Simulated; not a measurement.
# Relaxation around P on the N site in Si₃N₄

P on the N site in Si₃N₄, a crystal with space group P6₃/m: charge state +1, in a supercell of 126 atoms whose total spin moment was set to 1 μB. The atoms were relaxed with PBEsol.

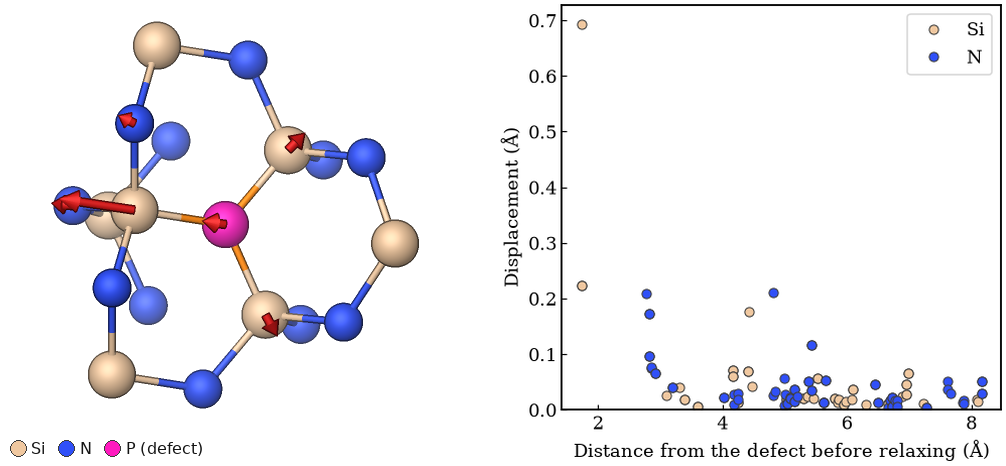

Left: the surroundings of the defect before relaxing, with arrows 2 times as long as the displacements. Right: how far each other atom moves.

The nearest neighbours of the P atom are three Si. Their distance from it grows from 1.74 to 2.13 Å on average. They don't all do so alike: afterwards they lie between 2.10 and 2.20 Å away. P itself leaves the site's centre by 0.23 Å. The largest displacement of another atom is 0.69 Å; beyond 4.4 Å, half the shortest distance between a defect and its periodic image, no atom moves by more than 0.22 Å.

The run (relaxation of atoms, PBEsol, spin-polarised, Si54PN71, 126 atoms, charge +1, k-mesh 1×1×1, cutoff 420 eV) took 9.8 min on 4 threads of Arm Neoverse V2, shared host.
